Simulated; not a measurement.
# Single-point calculation, with input and output: CuI (charge +0.2)

The run: single-point calculation of CuI (R3m, 8 atoms in the cell, total charge +0.2). Method and program: DFT PBE, scalar-relativistic, plane waves, PAW, no spin polarisation.

The structure derives from a Materials Project entry.

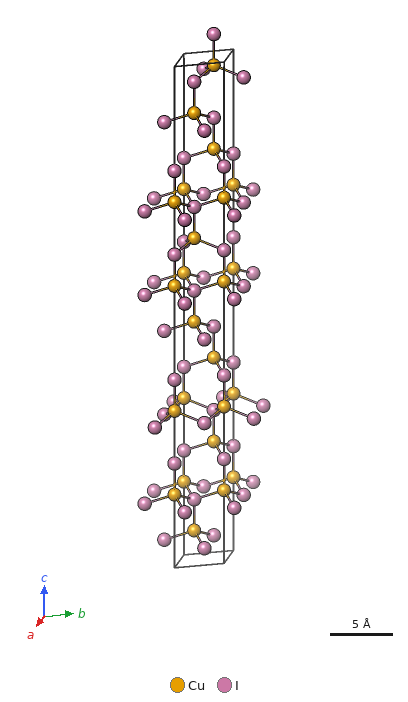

**Figure 1.** The structure (ball-and-stick view of the cell 3 times as large as that of the calculation, set on its symmetry axes, seen slightly off an axis; bonded neighbours outside the cell are drawn too). An atom can appear more than once, as a periodic image. Near neighbours in the periodic cell (some may lie outside the picture): Cu has 4 I at 2.59 to 2.61 Å; I has 4 Cu at 2.59 to 2.61 Å.

Input file:
```yaml
crystal:
  lattice:
    - [-2.123715401, 3.6783829752, 0.0]
    - [-4.247430802, 0.0, 0.0]
    - [-2.123715401, 1.2261276584, 13.9392514541]
  atoms:
    - { symbol: Cu, position: [0.27027428, 0.27027428, 0.18917716] }
    - { symbol: Cu, position: [0.43754829, 0.43754829, 0.68735513] }
    - { symbol: Cu, position: [0.68704506, 0.68704506, 0.93886482] }
    - { symbol: Cu, position: [0.8538878, 0.8538878, 0.4383366] }
    - { symbol: I, position: [0.20822168, 0.20822168, 0.37533496] }
    - { symbol: I, position: [0.37514333, 0.37514333, 0.87457001] }
    - { symbol: I, position: [0.62485758, 0.62485758, 0.12542726] }
    - { symbol: I, position: [0.79182098, 0.79182098, 0.62453706] }
total_charge: 0.2
basis:
  ecutwfc: 420
  fft_grid_basis: typed
kpoints:
  mp_grid: { grid: [9, 9, 8] }
hamiltonian:
  xc: pbe
  pseudopotentials: { kind: paw }
scf:
  occupations: { method: gaussian, width: 0.05 }
output:
  forces: true
  stress: true
  eigenvalues: true
  bader: true
  write_density: true
  volumetric_format: npy
```

Machine: 2 threads of Arm Neoverse N1, 98 GiB of memory available, shared host.

Run as:
```bash
dft run input.yaml --threads 2 --pin off --max-ram 4096MiB --backend cpu --events-out ev --progress --plain --runs-dir out
```

The program's output:
```
Warning: crystal.symmetry: narrowed to the stabiliser of the k-point mesh — unitary ops 6 → 2; excluded 4 operations that carry a point of the 9×9×8 mesh (shift [0, 0, 0]) off the mesh (the run samples exactly the mesh kpoints.mp_grid names, as under crystal.symmetry.detect: false, and its converged state has the mesh's symmetry, not the crystal's; ε∞, the Born charges and the force constants of a linear response (`dielectric:` by the response, `phonons.method: dfpt`) are averaged over those of the crystal's operations that the state keeps within a tolerance, where `mesh_tensors`, `unaveraged_element` or `gamma_mean_max_change_ev_ang2` stands beside them; a row that `dielectric.field_direction` solves alone is averaged likewise, with nothing beside; a Γ-centred mesh of equal divisions is mapped onto itself by every operation and keeps the whole group, as does a half-shifted one under kpoints.further_shifts: images)
Engine: dft, aarch64-unknown-linux-gnu
Pseudopotentials: kind: paw
Pseudopotential: Cu, paw, valence charge 19, recommended cutoff 420 eV (normal), Cu.paw
Pseudopotential: I, paw, valence charge 17, recommended cutoff 420 eV (normal), I.paw
Functional definition: PBE
  parameter kappa = 0.804
  parameter beta = 0.06672455060314922
  exchange = pbe_x(kappa = kappa, mu = beta*pi^2/3)
  correlation = pbe_c(beta = beta)
Crystal: 8 atoms, lattice volume = 217.782 Å³
Basis set: ecut = 420 eV, 4271 PW (Γ), exchange–correlation on 60×60×192 points (8 copies of the dense FFT grid, shifted against one another)
Bands: 87, of which v1, the nominal top of the filled ones, is band 72 counted from 1 (71 counted from 0)
Symmetry: 2 space group operations
k-points: 185 of 648 (time reversal used)
Non-local potential: Cu, projectors of the file, l = 0: 3, l = 1: 2, l = 2: 3, l = 3: 1
Non-local potential: I, projectors of the file, l = 0: 2, l = 1: 2, l = 2: 2, l = 3: 2
PAW form: soft (Blöchl's): semilocal exchange-correlation on the pseudo side does not see the compensation charge
PAW one-centre angular grid: Cu, 590 points (default); XC on 64 Gauss nodes
PAW one-centre angular grid: I, 590 points (default); XC on 64 Gauss nodes
Initial density: superposition of atomic densities (neutral atoms scaled as one to the charged cell's electrons: chi_scale 0, normalization atom), corrected by the library's trained network
Initial wavefunctions: pseudopotential atomic-orbital guess
Functional: x = pbe(κ = 0.804, μ = 0.2195149727645171), c = pbe(β = 0.06672455060314922)
SCF iter   1: F=—  HF=-56555.156352 eV  |F-HF|=—  |Δ(HF+E_count)|=         —  Δρ=1.37e-2  dr2=2.66e-1  ethr=1.77e-3  ⟨swp⟩=6.7  Hψ=66386  notcnv=0  defer=375
preconditioner: auto → LDOS  [metal: Δε(μ)=0.024 eV  Ē_g=9.063 eV  σ=0.050 eV  W_gap=0.26  n_scr=58 (ndim 8)  ℏωp=21.3 eV  f_vac=0.171  D(μ)=1.84/eV (n_scr^D=4)  β→1.0]
SCF iter   2: F=—  HF=-56555.202647 eV  |F-HF|=—  |Δ(HF+E_count)|=   4.63e-2  Δρ=1.70e-2  dr2=3.59e-1  ethr=1.85e-4  ⟨swp⟩=2.5  Hψ=33817  notcnv=0  defer=1690
SCF iter   3: F=—  HF=-56555.112552 eV  |F-HF|=—  |Δ(HF+E_count)|=   9.01e-2  Δρ=5.18e-3  dr2=3.59e-2  ethr=1.85e-4  ⟨swp⟩=2.0  Hψ=19645  notcnv=0  defer=1690
SCF iter   4: F=—  HF=-56555.104008 eV  |F-HF|=—  |Δ(HF+E_count)|=   8.54e-3  Δρ=7.33e-4  dr2=1.03e-3  ethr=2.50e-5  ⟨swp⟩=2.0  Hψ=22125  notcnv=0  defer=1690
SCF iter   5: F=—  HF=-56555.103818 eV  |F-HF|=—  |Δ(HF+E_count)|=   1.90e-4  Δρ=3.16e-4  dr2=1.38e-4  ethr=7.13e-7  ⟨swp⟩=2.0  Hψ=24746  notcnv=0  defer=1690
SCF iter   6: F=—  HF=-56555.103817 eV  |F-HF|=—  |Δ(HF+E_count)|=   7.23e-7  Δρ=2.16e-4  dr2=6.94e-5  ethr=9.58e-8  ⟨swp⟩=2.0  Hψ=27708  notcnv=0  defer=1690
SCF iter   7: F=—  HF=-56555.103613 eV  |F-HF|=—  |Δ(HF+E_count)|=   2.04e-4  Δρ=4.06e-5  dr2=2.35e-6  ethr=4.82e-8  ⟨swp⟩=2.0  Hψ=25742  notcnv=0  defer=1690
SCF iter   8: F=—  HF=-56555.103613 eV  |F-HF|=—  |Δ(HF+E_count)|=   8.23e-7  Δρ=1.20e-5  dr2=2.02e-7  ethr=1.63e-9  ⟨swp⟩=2.0  Hψ=21451  notcnv=0  defer=1690
SCF iter   9: F=—  HF=-56555.103614 eV  |F-HF|=—  |Δ(HF+E_count)|=   1.45e-7  Δρ=6.47e-6  dr2=1.13e-7  ethr=6.95e-11  ⟨swp⟩=11.7  Hψ=81709  notcnv=0
SCF iter  10: F=-56555.103614 eV  HF=-56555.103614 eV  |F-HF|=6.34e-9  |Δ(HF+E_count)|=   1.98e-8  Δρ=1.65e-6  dr2=7.21e-9  ethr=6.95e-11  ⟨swp⟩=4.0  Hψ=49709  notcnv=0
SCF 1 converged in 10 iterations: F = -56555.103614 eV  dr2 = 7.21e-9
  greatest PAW one-centre occupation: 1.000 electrons in one spin orbital (limit 2), on the Cu atom at site 2 (counted from 0), in its partial waves of l = 0
```

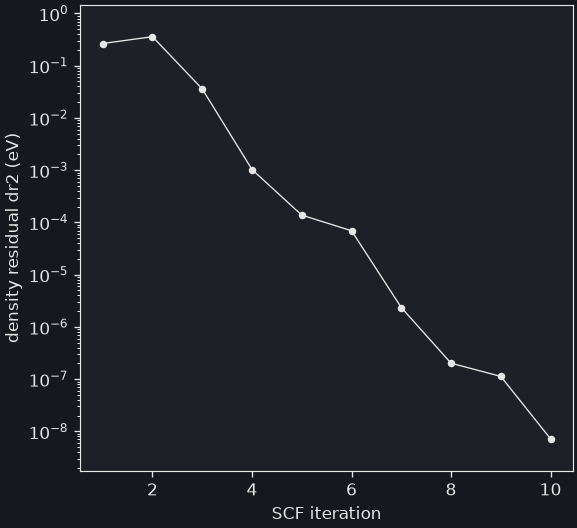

**Figure 2.** Convergence of the self-consistent field: density residual dr2 against the SCF iteration. The residual falls almost steadily, with no more than small rises.

```
SCF converged after 10 iterations
Free energy (F): -56555.103614 eV
Harris-Foulkes:  -56555.103614 eV  (|F-HF|=6.34e-9)
Internal energy: -56555.101277 eV  (E = F + TS)
E sigma→0 (E₀):  -56555.102445 eV
Entropy (-TS):   -0.002337 eV (-0.292 meV/atom)
Fermi energy:    8.289880 eV
--- Per-component energies (eV) ---
  E_band       = -3441.842118
  E_kinetic    = 1956.015520
  E_local      = -30281.789032  (includes V_loc(G=0)·N_el)
  E_nonlocal   = 1249.205510
  E_hartree    = 14079.912856
  E_xc         = -860.334340
  E_vxc        = -963.451182  (∫ρ·V_xc dr)
  E_paw        = -25964.576321  (= ΣΔE_a)
  E_vpaw       = -3561.650607  (= ΣTr[D̂ρ^β])
  E_aug_tail   = 0.001257  (compensation charges beyond the density's cutoff)
  E_ewald      = -16733.536727
  E_smearing   = -0.002337  (= −TS)
  E_closure    = -0.000000  (closes the sum)
  E_deformation_potential = 2.661661  (in the stress; not in F)
  Σ components = -56555.103614   (vs F -56555.103614, Δ=0.00e0)
--- Forces (eV/Å), atoms counted from 1 ---
  atom   1  Cu     0.00000298    -0.00000172    -0.01565279
  atom   2  Cu     0.00000330    -0.00000191     0.00335660
  atom   3  Cu     0.00000241    -0.00000139    -0.02252658
  atom   4  Cu     0.00000339    -0.00000196    -0.02164540
  atom   5  I     -0.00000294     0.00000170     0.00636105
  atom   6  I     -0.00000219     0.00000126     0.01864926
  atom   7  I     -0.00000334     0.00000193     0.01286676
  atom   8  I     -0.00000340     0.00000196     0.01858643
  max |Σ_I F_I| component: 4.66e-6 eV/Å
--- Stress (GPa, compression-positive) ---
        1.062663      -0.000003       0.000040
       -0.000003       1.062659      -0.000023
        0.000040      -0.000023       1.209053
  P = ⅓ Tr σ = 1.1115 GPa (11.115 kbar)
--- Band table (eV; the first three rows and the last of 185) ---
  k-point 0: bands = ["-103.1967", "-103.1888", "-103.1846", "-103.1695", "-60.6083", "-60.6083", "-60.6043", "-60.6026", "-60.6026", "-60.5951", "-60.5951", "-60.5948", "-60.5920", "-60.5811", "-60.5811", "-60.5777", "-37.3379", "-37.3377", "-37.3377", "-37.3352", "-37.3352", "-37.3349", "-37.3323", "-37.3323", "-37.3296", "-37.3296", "-37.3234", "-37.3220", "-37.3220", "-37.3172", "-37.3172", "-37.3043", "-37.3030", "-37.3030", "-37.2983", "-37.2983", "-5.6661", "-5.3987", "-5.3881", "-5.0824", "2.7400", "3.6894", "3.6976", "4.6959", "4.7046", "4.7046", "4.7233", "4.7233", "4.7479", "4.7479", "4.7686", "4.7686", "6.4408", "6.4408", "6.4582", "6.4582", "6.4667", "6.4667", "6.5181", "6.5181", "6.5369", "7.0829", "7.0857", "7.6922", "7.6922", "8.0421", "8.0421", "8.0437", "8.0437", "8.4061", "8.4404", "8.4404", "9.7064", "10.6054", "10.8353", "10.8518", "13.3459", "13.3459", "13.4118", "13.8153", "13.8153", "13.8388", "13.8388", "13.9889", "13.9928", "14.2231", "14.2231"]
  k-point 1: bands = ["-103.1967", "-103.1888", "-103.1846", "-103.1695", "-60.6083", "-60.6083", "-60.6043", "-60.6026", "-60.6026", "-60.5951", "-60.5951", "-60.5948", "-60.5920", "-60.5811", "-60.5811", "-60.5777", "-37.3379", "-37.3377", "-37.3377", "-37.3352", "-37.3352", "-37.3349", "-37.3323", "-37.3323", "-37.3296", "-37.3296", "-37.3234", "-37.3220", "-37.3220", "-37.3172", "-37.3172", "-37.3043", "-37.3030", "-37.3030", "-37.2983", "-37.2983", "-5.6612", "-5.4490", "-5.3363", "-5.0888", "2.7579", "3.5040", "3.8852", "4.6764", "4.7044", "4.7044", "4.7235", "4.7235", "4.7478", "4.7478", "4.7687", "4.7687", "6.4397", "6.4397", "6.4570", "6.4570", "6.4697", "6.4697", "6.5175", "6.5175", "6.5456", "6.9566", "7.2296", "7.6987", "7.6987", "7.9719", "7.9719", "8.1156", "8.1156", "8.3390", "8.4321", "8.4321", "9.7835", "10.6096", "10.8198", "10.8358", "13.3557", "13.3557", "13.3907", "13.6826", "13.7544", "13.7544", "13.8816", "13.8816", "14.2361", "14.2361", "14.3519"]
  k-point 2: bands = ["-103.1967", "-103.1888", "-103.1846", "-103.1695", "-60.6083", "-60.6083", "-60.6043", "-60.6026", "-60.6026", "-60.5951", "-60.5951", "-60.5948", "-60.5920", "-60.5811", "-60.5811", "-60.5777", "-37.3379", "-37.3377", "-37.3377", "-37.3352", "-37.3352", "-37.3349", "-37.3323", "-37.3323", "-37.3296", "-37.3296", "-37.3234", "-37.3220", "-37.3220", "-37.3172", "-37.3172", "-37.3043", "-37.3030", "-37.3030", "-37.2983", "-37.2983", "-5.6469", "-5.5007", "-5.2803", "-5.1075", "2.8111", "3.3237", "4.0713", "4.6186", "4.7041", "4.7041", "4.7240", "4.7240", "4.7476", "4.7476", "4.7688", "4.7688", "6.4372", "6.4372", "6.4555", "6.4555", "6.4751", "6.4751", "6.5160", "6.5160", "6.5715", "6.8460", "7.3926", "7.7178", "7.7178", "7.9051", "7.9051", "8.1762", "8.1874", "8.1874", "8.4076", "8.4076", "9.9732", "10.6214", "10.7640", "10.7955", "13.3344", "13.3841", "13.3841", "13.4566", "13.6744", "13.6744", "13.9146", "13.9146", "14.2662", "14.2662", "14.7388"]
  k-point 184: bands = ["-103.1967", "-103.1888", "-103.1846", "-103.1695", "-60.6083", "-60.6083", "-60.6043", "-60.6027", "-60.6027", "-60.5952", "-60.5952", "-60.5948", "-60.5920", "-60.5811", "-60.5811", "-60.5777", "-37.3379", "-37.3375", "-37.3374", "-37.3353", "-37.3348", "-37.3345", "-37.3324", "-37.3321", "-37.3296", "-37.3294", "-37.3231", "-37.3221", "-37.3217", "-37.3172", "-37.3169", "-37.3040", "-37.3031", "-37.3027", "-37.2983", "-37.2980", "-5.0428", "-5.0231", "-4.9161", "-4.8935", "2.8049", "2.8194", "3.0401", "3.2192", "4.0665", "4.2630", "4.4595", "4.5106", "4.5478", "4.6229", "4.7431", "4.7702", "6.3793", "6.3947", "6.4521", "6.4625", "6.4738", "6.4938", "6.5090", "6.5251", "6.5597", "6.5642", "6.6081", "6.6365", "6.7908", "6.8477", "6.9944", "7.0270", "7.2390", "7.3489", "7.4900", "7.5564", "11.1226", "11.2324", "11.8130", "11.8811", "12.2776", "12.7413", "13.3665", "13.6171", "13.9452", "14.3096", "15.3112", "15.3519", "16.1123", "16.2828", "17.0326"]
--- Bader charges: 8 sites ---
  site symbol  charge [e]  shift [e]
     0     Cu      0.3273     0.0032
     1     Cu      0.3266     0.0032
     2     Cu      0.3286     0.0032
     3     Cu      0.3256     0.0032
     4      I     -0.2753     0.0032
     5      I     -0.2801     0.0032
     6      I     -0.2769     0.0032
     7      I     -0.2759     0.0032
  estimated error of the sums over rays = 4.1e-4 e
```

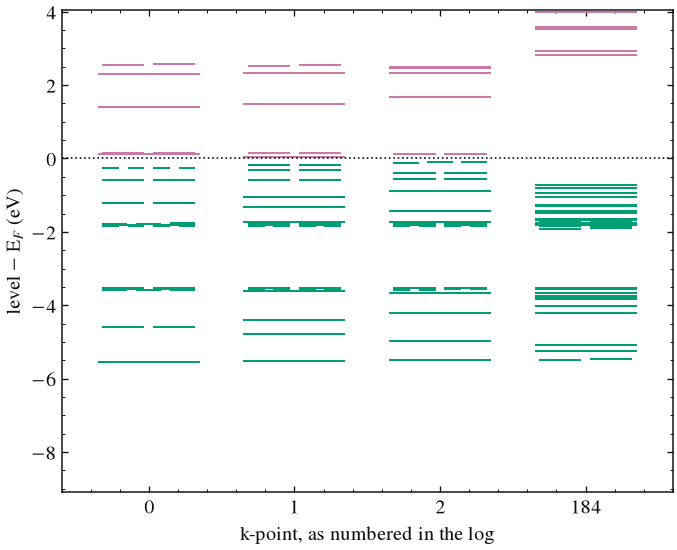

**Figure 3.** Kohn–Sham levels near the Fermi level (dotted) at the few k-points that the log prints; levels within 0.02 eV of each other stand side by side. The system is metallic on the full mesh.

Results in brief:

```json
{"quantity": "outcome", "value": "converged"}
{"quantity": "space group (tolerance 0.01 Å)", "value": "R3m (160)"}
{"quantity": "electrons treated", "value": "143.800"}
{"quantity": "free energy", "value": "−56555.1036 eV"}
{"quantity": "Fermi energy", "value": "8.290 eV"}
{"quantity": "gap on the k-point mesh", "value": "none (metallic)"}
{"quantity": "pressure", "value": "1.11 GPa"}
{"quantity": "largest force (length of the vector)", "value": "0.023 eV/Å"}
{"quantity": "wall time", "value": "7.1 min (CPU time 14 min)"}
{"quantity": "peak memory", "value": "2.2 GiB"}
```

The program warns: the k-point mesh lowers the symmetry that the run can use. The cell is charged and computed with a neutralising background, so its energy and pressure depend on the cell and aren't those of a real crystal.
